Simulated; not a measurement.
# H_i (bond centre, by S) (+1) in a 54-atom cell of CdS (F-43m)

How does the lattice of CdS (F-43m) respond to H_i (bond centre, by S) at charge +1, and which states lie at the filling edge? The model is a cell of 54 host atoms with 1 H put in.

Method: plane-wave PAW DFT, r2SCAN; relaxation and single points of a defect supercell at fixed charge in a uniform background.

## Step 1: Starting point

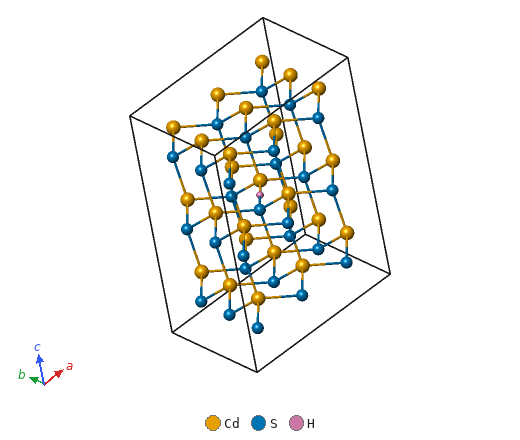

Start, viewed slightly off an axis; cadmium orange, sulfur blue, hydrogen pink.

The cell holds 55 atoms: 27 Cd, 27 S and 1 H. Its edges and angles: a = 12.471 Å, b = 12.471 Å, c = 12.471 Å, α = 60.0°, β = 60.0°, γ = 60.0°. It derives from CdS (space group F-43m). Nearest the centre at fractional (0.292, 0.625, 0.625): H55 at 0.00 Å, Cd35 at 1.27 Å, S10 at 1.27 Å, S28 at 3.20 Å, S16 at 3.20 Å, S12 at 3.20 Å, Cd29 at 3.20 Å, Cd33 at 3.20 Å. The cell carries charge +1.

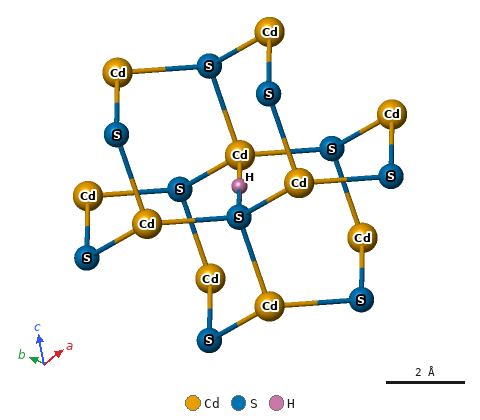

The atoms within 5 Å of the centre.

Coordinates:

```xyz
55
Lattice="0.0000 8.8180 8.8180 8.8180 0.0000 8.8180 8.8180 8.8180 0.0000" Properties=species:S:1:pos:R:3 pbc="T T T"
Cd    0.0000    0.0000    0.0000
S     4.4090    4.4090    4.4090
Cd    2.9393    2.9393    0.0000
S     7.3484    7.3484    4.4090
Cd    5.8787    5.8787    0.0000
S    10.2877   10.2877    4.4090
Cd    2.9393    0.0000    2.9393
S     7.3484    4.4090    7.3484
Cd    5.8787    2.9393    2.9393
S    10.2877    7.3484    7.3484
Cd    8.8180    5.8787    2.9393
S    13.2270   10.2877    7.3484
Cd    5.8787    0.0000    5.8787
S    10.2877    4.4090   10.2877
Cd    8.8180    2.9393    5.8787
S    13.2270    7.3484   10.2877
Cd   11.7574    5.8787    5.8787
S    16.1664   10.2877   10.2877
Cd    0.0000    2.9393    2.9393
S     4.4090    7.3484    7.3484
Cd    2.9393    5.8787    2.9393
S     7.3484   10.2877    7.3484
Cd    5.8787    8.8180    2.9393
S    10.2877   13.2270    7.3484
Cd    2.9393    2.9393    5.8787
S     7.3484    7.3484   10.2877
Cd    5.8787    5.8787    5.8787
S    10.2877   10.2877   10.2877
Cd    8.8180    8.8180    5.8787
S    13.2270   13.2270   10.2877
Cd    5.8787    2.9393    8.8180
S    10.2877    7.3484   13.2270
Cd    8.8180    5.8787    8.8180
S    13.2270   10.2877   13.2270
Cd   11.7574    8.8180    8.8180
S    16.1664   13.2270   13.2270
Cd    0.0000    5.8787    5.8787
S     4.4090   10.2877   10.2877
Cd    2.9393    8.8180    5.8787
S     7.3484   13.2270   10.2877
Cd    5.8787   11.7574    5.8787
S    10.2877   16.1664   10.2877
Cd    2.9393    5.8787    8.8180
S     7.3484   10.2877   13.2270
Cd    5.8787    8.8180    8.8180
S    10.2877   13.2270   13.2270
Cd    8.8180   11.7574    8.8180
S    13.2270   16.1664   13.2270
Cd    5.8787    5.8787   11.7574
S    10.2877   10.2877   16.1664
Cd    8.8180    8.8180   11.7574
S    13.2270   13.2270   16.1664
Cd   11.7574   11.7574   11.7574
S    16.1664   16.1664   16.1664
H    11.0225    8.0832    8.0832
```

Known beforehand: the electronic dielectric constant, 6.49, and the static one, 10.34, computed on the host (DFPT, PBEsol, on the r2SCAN cell), and a cell off the functional's own equilibrium shifts the ionic part.

The cell's shortest repeat is 12.5 Å.

## Step 2: Relaxing the atoms, r2SCAN

Each atom starts 0.05 Å or so off its site in a random direction: a symmetric start keeps its symmetry, and would miss off-centre moves and Jahn–Teller distortions. Forces are taken at one point at (¼, ¼, ¼). The cell holds 1 electron fewer than the neutral one, with a uniform background that keeps it neutral on the whole.

qp1.relax/input.yaml reads:

```yaml
crystal:
  lattice:
    - [0.0, 2.93934313, 2.93934313]
    - [2.93934313, 0.0, 2.93934313]
    - [2.93934313, 2.93934313, 0.0]
  atoms:
    - { symbol: Cd, position: [0.0, 0.0, 0.0] }
    - { symbol: S, position: [0.75, 0.75, 0.75] }
  supercell: [3, 3, 3]
  defects: [{ interstitial: { symbol: H, position: [0.291667, 0.625, 0.625] } }]
total_charge: 1
basis:
  ecutwfc: 500
  xc_grid: 2
hamiltonian:
  xc: r2scan
  pseudopotentials: { kind: paw, paw: { folder: soft_1 } }
kpoints:
  mp_grid: { grid: [1, 1, 1], shift: [0.25, 0.25, 0.25] }
scf:
  occupations: { method: fixed }
  max_iter: 60
output:
  forces: true
  charged_corrections: { epsilon: 6.49, static_epsilon: 10.34 }
relax:
  f_tol: 0.02
  max_steps: 80
  random_displacement: { amplitude: 0.05, seed: 8545 }
checkpoint:
  write: "../qp1.relax.run"
  compress: false
  write_wavefunctions: true
  write_every: 100000
```

On the command line:

```console
dft run input.yaml --threads 4 --pin off --max-ram 15073MiB --backend cpu --events-out ev --progress --plain --runs-dir out
```

Numbers of over 12 decimals in the logs are rounded to 6 here.

What it wrote:

```text
[... repeated set-up lines and file paths are left out, and long positions are rounded to six places ...]
Engine: dft, aarch64-unknown-linux-gnu
Pseudopotentials: kind: paw
Pseudopotential: Cd, paw, valence charge 20, recommended cutoff 500 eV (meta_gga), soft_1/Cd.paw
Pseudopotential: S, paw, valence charge 6, recommended cutoff 500 eV (meta_gga), soft_1/S.paw
Pseudopotential: H, paw, valence charge 1, recommended cutoff 500 eV (meta_gga), soft_1/H.paw
Functional definition: r2SCAN
  parameter k0 = 0.174
  parameter k1 = 0.065
  parameter a1 = 4.9479
  exchange = r2scan_x(k0 = k0, k1 = k1, a1 = a1)
  correlation = r2scan_c
Crystal: 55 atoms, lattice volume = 1371.338 Å³
Basis set: ecut = 500 eV, 34717 PW (Γ), exchange–correlation on 192×192×192 points (8 copies of the dense FFT grid, shifted against one another)
Bands: 422, of which v1, the nominal top of the filled ones, is band 351 counted from 1 (350 counted from 0)
Symmetry: 1 space group operations
k-points: 1
Non-local potential: Cd, projectors of the file, l = 0: 3, l = 1: 2, l = 2: 2, l = 3: 1
Non-local potential: S, projectors of the file, l = 0: 2, l = 1: 2, l = 2: 1
Non-local potential: H, projectors of the file, l = 0: 2, l = 1: 1
PAW form: soft (Blöchl's): semilocal exchange-correlation on the pseudo side does not see the compensation charge
PAW frozen core: Cd, regenerated for the run's functional (the file was generated under x = pbe(κ = 0.804, μ = 0.219515), c = pbe(β = 0.066725))
PAW frozen core: S, regenerated for the run's functional (the file was generated under x = pbe(κ = 0.804, μ = 0.219515), c = pbe(β = 0.066725))
PAW one-centre angular grid: Cd, 590 points (default); XC on 160 Gauss nodes
PAW one-centre angular grid: S, 302 points (default); XC on 160 Gauss nodes
PAW one-centre angular grid: H, 302 points (default); XC on 160 Gauss nodes
Initial density: superposition of atomic densities (chi_scale 0.1, normalization cell, long waves kept (reshape's long-wave potential 0.02 eV rms))
Initial wavefunctions: pseudopotential atomic-orbital guess
Functional: x = r2scan, c = r2scan; τ floored in thin density (d = 2e-4 eV/Å³)
iter 1 solved again at ethr=2.26e-3 eV; its pass at ethr=3.10e-3 eV (dr2=1.59e1 eV) is discarded
SCF iter   1: F=—  HF=-247761.341596 eV  |F-HF|=—  |Δ(HF+E_count)|=         —  Δρ=3.63e-2  dr2=1.59e1  dr2_τ=4.86e-1  ethr=2.26e-3  ⟨swp⟩=1.0  Hψ=1846  notcnv=0  defer=62
preconditioner: auto → Resta (q_TF=auto, 2.440 Å⁻¹)  ε∞=4.2  [insulator: Δε(μ)=2.092 eV  Ē_g=12.444 eV  n_scr=330 (ndim 8)  ℏωp=22.1 eV  f_vac=0.078  ε∞_Penn≈4.2]
SCF iter   2: F=—  HF=-247759.392150 eV  |F-HF|=—  |Δ(HF+E_count)|=    1.95e0  Δρ=1.70e-2  dr2=3.59e0  dr2_τ=3.08e-1  ethr=2.26e-3  ⟨swp⟩=3.0  Hψ=575  notcnv=0  defer=69
SCF iter   3: F=—  HF=-247759.870746 eV  |F-HF|=—  |Δ(HF+E_count)|=   4.79e-1  Δρ=5.68e-3  dr2=4.58e-1  dr2_τ=7.93e-3  ethr=5.11e-4  ⟨swp⟩=3.0  Hψ=503  notcnv=0  defer=69
SCF iter   4: F=—  HF=-247759.911099 eV  |F-HF|=—  |Δ(HF+E_count)|=   4.04e-2  Δρ=1.21e-3  dr2=2.15e-2  dr2_τ=9.43e-4  ethr=6.52e-5  ⟨swp⟩=3.0  Hψ=606  notcnv=0  defer=69
SCF iter   5: F=—  HF=-247759.919069 eV  |F-HF|=—  |Δ(HF+E_count)|=   7.97e-3  Δρ=3.19e-4  dr2=1.79e-3  dr2_τ=1.05e-4  ethr=3.07e-6  ⟨swp⟩=3.0  Hψ=606  notcnv=0  defer=69
SCF iter   6: F=—  HF=-247759.919106 eV  |F-HF|=—  |Δ(HF+E_count)|=   3.70e-5  Δρ=7.90e-5  dr2=9.82e-5  dr2_τ=6.69e-6  ethr=2.54e-7  ⟨swp⟩=2.0  Hψ=744  notcnv=0  defer=69
SCF iter   7: F=—  HF=-247759.919146 eV  |F-HF|=—  |Δ(HF+E_count)|=   4.03e-5  Δρ=3.67e-5  dr2=1.45e-5  dr2_τ=8.10e-7  ethr=1.42e-9  ⟨swp⟩=5.0  Hψ=1509  notcnv=0
SCF iter   8: F=-247759.919145 eV  HF=-247759.919145 eV  |F-HF|=2.92e-8  |Δ(HF+E_count)|=   1.69e-6  Δρ=1.06e-5  dr2=1.50e-6  dr2_τ=7.70e-8  ethr=1.42e-9  ⟨swp⟩=5.0  Hψ=1371  notcnv=0
SCF 1 converged in 8 iterations: F = -247759.919145 eV  dr2 = 1.50e-6
  greatest PAW one-centre occupation: 1.002 electrons in one spin orbital (limit 2), on the Cd atom at site 34 (counted from 0), in its partial waves of l = 0
relax step   1: F+E_penalty+E_count = -247759.91914457 eV  Δ(F+E_penalty+E_count) = +0.000e0 eV  max|allowed force component| = 7.562e0 eV/Å  Δτ_max = 0.0000 Å  (8 SCF iters, dr2 threshold 1.00e-5 eV, accepted)
[... the SCF cycles and remarks between the steps are left out from here to the last step ...]
relax step   2: F+E_penalty+E_count = -247762.74459155 eV  Δ(F+E_penalty+E_count) = -2.825e0 eV  max|allowed force component| = 2.888e0 eV/Å  Δτ_max = 0.1942 Å  (6 SCF iters, dr2 threshold 1.00e-4 eV, accepted)
relax step   3: F+E_penalty+E_count = -247763.33809327 eV  Δ(F+E_penalty+E_count) = -5.935e-1 eV  max|allowed force component| = 1.833e0 eV/Å  Δτ_max = 0.2000 Å  (6 SCF iters, dr2 threshold 1.00e-4 eV, accepted)
relax step   4: F+E_penalty+E_count = -247763.69826373 eV  Δ(F+E_penalty+E_count) = -3.602e-1 eV  max|allowed force component| = 1.212e0 eV/Å  Δτ_max = 0.1950 Å  (5 SCF iters, dr2 threshold 1.00e-4 eV, accepted)
relax step   5: F+E_penalty+E_count = -247763.89140348 eV  Δ(F+E_penalty+E_count) = -1.931e-1 eV  max|allowed force component| = 2.461e-1 eV/Å  Δτ_max = 0.2000 Å  (5 SCF iters, dr2 threshold 1.00e-4 eV, accepted)
relax step   6: F+E_penalty+E_count = -247763.89518412 eV  Δ(F+E_penalty+E_count) = -3.781e-3 eV  max|allowed force component| = 3.080e-1 eV/Å  Δτ_max = 0.2000 Å  (7 SCF iters, dr2 threshold 3.78e-6 eV, accepted)
relax step   7: F+E_penalty+E_count = -247763.94722017 eV  Δ(F+E_penalty+E_count) = -5.204e-2 eV  max|allowed force component| = 6.031e-2 eV/Å  Δτ_max = 0.1105 Å  (7 SCF iters, dr2 threshold 5.93e-6 eV, accepted)
relax step   8: F+E_penalty+E_count = -247763.95042034 eV  Δ(F+E_penalty+E_count) = -3.200e-3 eV  max|allowed force component| = 1.482e-2 eV/Å  Δτ_max = 0.0343 Å  (7 SCF iters, accepted)
SCF iter   1: F=—  HF=-247763.935799 eV  |F-HF|=—  |Δ(HF+E_count)|=         —  Δρ=4.43e-4  dr2=1.57e-3  dr2_τ=2.68e-2  ethr=3.06e-6  ⟨swp⟩=5.0  Hψ=1231  notcnv=0  defer=69
SCF iter   2: F=—  HF=-247763.951316 eV  |F-HF|=—  |Δ(HF+E_count)|=   1.55e-2  Δρ=2.22e-4  dr2=2.75e-4  dr2_τ=2.95e-5  ethr=2.23e-7  ⟨swp⟩=3.0  Hψ=1039  notcnv=0  defer=69
SCF iter   3: F=—  HF=-247763.951434 eV  |F-HF|=—  |Δ(HF+E_count)|=   1.18e-4  Δρ=1.05e-4  dr2=6.92e-5  dr2_τ=5.29e-6  ethr=3.92e-8  ⟨swp⟩=2.0  Hψ=672  notcnv=0  defer=65
SCF iter   4: F=—  HF=-247763.950765 eV  |F-HF|=—  |Δ(HF+E_count)|=   6.69e-4  Δρ=1.08e-5  dr2=2.32e-6  dr2_τ=1.39e-7  ethr=9.86e-9  ⟨swp⟩=3.0  Hψ=703  notcnv=0  defer=62
SCF iter   5: F=—  HF=-247763.950766 eV  |F-HF|=—  |Δ(HF+E_count)|=   8.92e-7  Δρ=4.34e-6  dr2=4.07e-7  dr2_τ=6.48e-9  ethr=3.31e-10  ⟨swp⟩=3.0  Hψ=712  notcnv=0  defer=62
SCF iter   6: F=-247763.950766 eV  HF=-247763.950766 eV  |F-HF|=4.28e-8  |Δ(HF+E_count)|=   1.21e-7  Δρ=2.16e-6  dr2=6.55e-8  dr2_τ=3.16e-9  ethr=1.42e-11  ⟨swp⟩=5.0  Hψ=1556  notcnv=0
SCF 9 converged in 6 iterations: F = -247763.950766 eV  dr2 = 6.55e-8
relax step   9: F+E_penalty+E_count = -247763.95076595 eV  Δ(F+E_penalty+E_count) = -3.456e-4 eV  max|allowed force component| = 1.463e-2 eV/Å  Δτ_max = 0.0269 Å  (6 SCF iters, accepted)
NSCF: frozen V_eff on 1 k-points
the band table was solved once a step of the walk had ended and its energy, with any forces and stress, was formed, with the checks that follow a solve (1730 applications of the Hamiltonian). They found nothing against the state; [...]
iter 1 solved again at ethr=9.49e-12 eV; its pass at ethr=3.10e-3 eV (dr2=6.66e-8 eV) is discarded
SCF iter   1: F=—  HF=-247763.950766 eV  |F-HF|=—  |Δ(HF+E_count)|=         —  Δρ=2.16e-6  dr2=6.55e-8  dr2_τ=3.16e-9  ethr=9.49e-12  ⟨swp⟩=1.0  Hψ=1173  notcnv=0
SCF iter   2: F=-247763.950766 eV  HF=-247763.950766 eV  |F-HF|=8.44e-10  |Δ(HF+E_count)|=   1.53e-8  Δρ=6.43e-7  dr2=1.32e-8  dr2_τ=4.77e-10  ethr=9.34e-12  ⟨swp⟩=4.0  Hψ=1264  notcnv=0
SCF 10 converged in 2 iterations: F = -247763.950766 eV  dr2 = 1.32e-8
NSCF: frozen V_eff on 1 k-points
the band table was solved once a step of the walk had ended and its energy, with any forces and stress, was formed, with the checks that follow a solve (1197 applications of the Hamiltonian). They found nothing against the state; [...]
SCF converged after 2 iterations
Free energy (F): -247763.950766 eV
Harris-Foulkes:  -247763.950766 eV  (|F-HF|=8.44e-10)
Internal energy: -247763.950766 eV  (E = F + TS)
E sigma→0 (E₀):  -247763.950766 eV
Fermi energy:    6.315083 eV
--- Per-component energies (eV) ---
  E_band       = -14590.961992
  E_kinetic    = 14746.904860
  E_local      = -110497.991653  (includes V_loc(G=0)·N_el)
  E_nonlocal   = 4206.731863
  E_hartree    = 50303.858743
  E_xc         = -6278.205593
  E_vxc        = -8251.906825  (∫ρ·V_xc dr)
  E_paw        = -127950.811327  (= ΣΔE_a)
  E_vpaw       = -15917.521583  (= ΣTr[D̂ρ^β])
  E_aug_tail   = 0.000274  (compensation charges beyond the density's cutoff)
  E_vtau       = 515.102192  (kinetic-family band-sum trace: ∫τ·v_τ [+ j·A + Jᵃ·Aᵃ] dr)
  E_ewald      = -72276.225584
  E_core_change = -18.212349  (= ΣΔE_core)
  E_smearing   = -0.000000  (= −TS)
  E_closure    = 0.000000  (closes the sum)
  E_deformation_potential = 12.505988  (in the stress; not in F)
  Σ components = -247763.950766   (vs F -247763.950766, Δ=0.00e0)
--- Forces (eV/Å), atoms counted from 1 ---
  atom   1  Cd    -0.00067184    -0.00048794    -0.00001877
  atom   2  S     -0.00180092    -0.00045338    -0.00097789
  [... 7 atoms left out ...]
  atom  10  S     -0.01461568    -0.00989916    -0.00022616
  [... 1 atom left out ...]
  atom  12  S      0.00015560     0.00017205     0.00569631
  [... 3 atoms left out ...]
  atom  16  S     -0.00005618     0.00345359     0.00251832
  atom  17  Cd     0.00088893     0.00172947     0.00294116
  [... 10 atoms left out ...]
  atom  28  S      0.00294917    -0.00162316     0.00082344
  atom  29  Cd     0.00114789    -0.00134030     0.00221000
  [... 3 atoms left out ...]
  atom  33  Cd    -0.00113838    -0.00109858    -0.00548931
  [... 1 atom left out ...]
  atom  35  Cd     0.00725453     0.00477948    -0.00756460
  [... 15 atoms left out ...]
  atom  51  Cd    -0.00075770     0.00046972     0.00205073
  [... 3 atoms left out ...]
  atom  55  H      0.00547777     0.00438583     0.00249802
  max |Σ_I F_I| component: 1.53e-3 eV/Å
--- Charged-cell corrections in eV (Makov–Payne, q = +1.000 e, ε = 10.340) ---
  F (periodic)     = -247763.950766  (uncorrected; the corrections below are reported, never added to it)
  E_corr1          = +0.181020  (monopole, q²α_M/2εL)
  F Makov-Payne    = -247763.769746  (F + E_corr1; no measured alignment; for a localised charge, not one spread in a band: unchecked)
  no potential alignment in this run, which stands beside a crystal: run the host's input off dft write-host-input, and read the two finished runs by dft place-levels (neither reads a slab, a wire or a sheet, whose cell leaves a vacuum)
--- Band table (eV) ---
  k-point 0: bands = ["-98.3096", "-97.8053", "-97.8026", "-97.8020", [... 414 left out ...] "14.0007", "14.0024", "14.0283", "14.0762"]
--- Relaxed structure (9 steps of the walk, 9 accepted, 0 SCFs on fresh bases) ---
  F+E_penalty+E_count = -247763.95076595 eV   max|allowed force component| = 1.463e-2 eV/Å
  atoms:
    - { symbol: Cd, position: [0.000520, 0.000975, 0.000355] }
    - { symbol: S, position: [0.249793, 0.250796, 0.249398] }
    [... 7 atoms left out ...]
    - { symbol: S, position: [0.236866, 0.570681, 0.570925] }
    [... 1 atom left out ...]
    - { symbol: S, position: [0.248652, 0.582139, 0.921326] }
    [... 3 atoms left out ...]
    - { symbol: S, position: [0.248210, 0.922992, 0.580885] }
    - { symbol: Cd, position: [-0.019232, 0.672803, 0.672545] }
    [... 10 atoms left out ...]
    - { symbol: S, position: [0.589797, 0.581486, 0.580732] }
    - { symbol: Cd, position: [0.339333, 0.314586, 0.672676] }
    [... 3 atoms left out ...]
    - { symbol: Cd, position: [0.339719, 0.673335, 0.314900] }
    [... 1 atom left out ...]
    - { symbol: Cd, position: [0.358890, 0.691989, 0.689979] }
    [... 15 atoms left out ...]
    - { symbol: Cd, position: [0.668168, 0.670289, 0.328578] }
    [... 3 atoms left out ...]
    - { symbol: H, position: [0.279472, 0.614036, 0.616771] }
```

Run time: 6.1 min. Hardware: 4 threads of Arm Neoverse V2, shared host; peak memory 4.5 GiB.

Step by step:

| step | energy less that of the first step (eV) | largest force component (eV/Å) |
| --- | --- | --- |
| 1 | 0.0000 | 7.5621 |
| 2 | -2.8254 | 2.8884 |
| 3 | -3.4189 | 1.8326 |
| 4 | -3.7791 | 1.2116 |
| 5 | -3.9723 | 0.2461 |
| 6 | -3.9760 | 0.3080 |
| 7 | -4.0281 | 0.0603 |
| 8 | -4.0313 | 0.0148 |
| 9 | -4.0316 | 0.0146 |

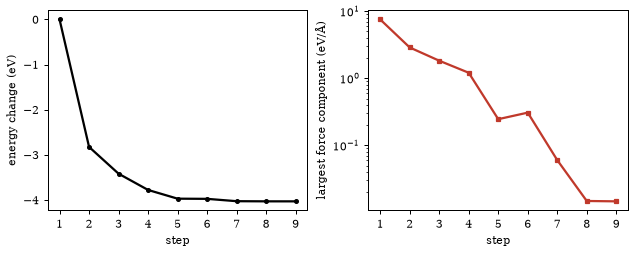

Energy and largest force along the relaxation.

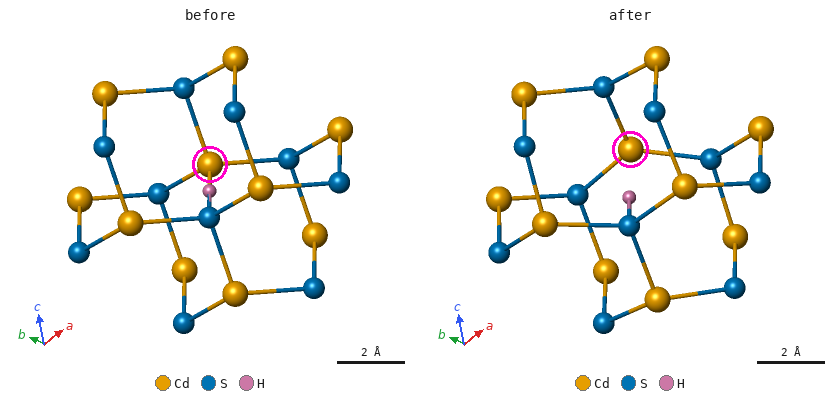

Before and after: the atoms that start within 5 Å of the centre. Cd35, which moves most, is ringed if it is among them.

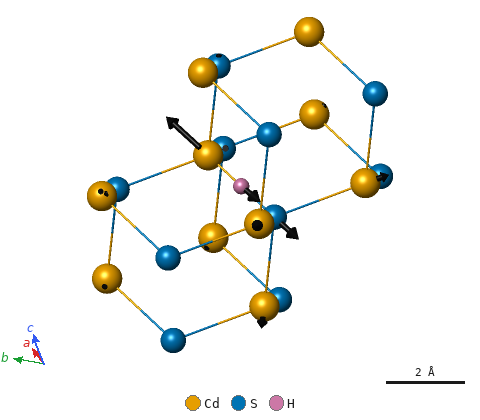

Displacements in the relaxation from the typed sites near the centre, exaggerated, the mean shift taken out; the longest in the cell stands for 0.75 Å.

The atoms that moved most (Å, from the sites as typed, ahead of the random displacement, the mean shift of all atoms taken out):

| atom | dx | dy | dz | length |
| --- | --- | --- | --- | --- |
| Cd35 | 0.428 | 0.432 | 0.444 | 0.753 |
| S10 | -0.222 | -0.225 | -0.232 | 0.392 |
| H55 | -0.170 | -0.179 | -0.209 | 0.324 |
| Cd17 | 0.105 | -0.117 | -0.120 | 0.198 |
| Cd29 | -0.113 | 0.107 | -0.117 | 0.195 |
| Cd33 | -0.105 | -0.106 | 0.110 | 0.185 |
| S28 | -0.040 | 0.035 | 0.036 | 0.064 |
| S16 | 0.033 | -0.037 | 0.035 | 0.061 |

The largest force component ends at 0.0146 eV/Å, within the tolerance of 0.02 eV/Å. The energy fell by 4.03 eV, counted from the randomly displaced start.

Neighbours of H55 at the end:

```csv
atom,distance (Å)
S10,1.342
Cd35,2.348
Cd17,3.176
Cd29,3.181
Cd33,3.198
S12,3.452
S16,3.485
S28,3.495
```

[end of part 1 of 2]

[Logs are printed without paths, hosts, clocks, repeated set-up lines and the standing remarks that a program may print on its own settings, such as how far it seeks lower states.]

[Hosts, paths, dates, database ids (printed as entryN), source tags and the programs' standing remarks are cut or masked in the printed files.]

[A defect's name tells the site on which it was built; relaxed atoms can leave that site.]

[For some hosts the program warned that the k-mesh of the response run may be too coarse for force constants and the static dielectric constant; such warnings are not shown here.]
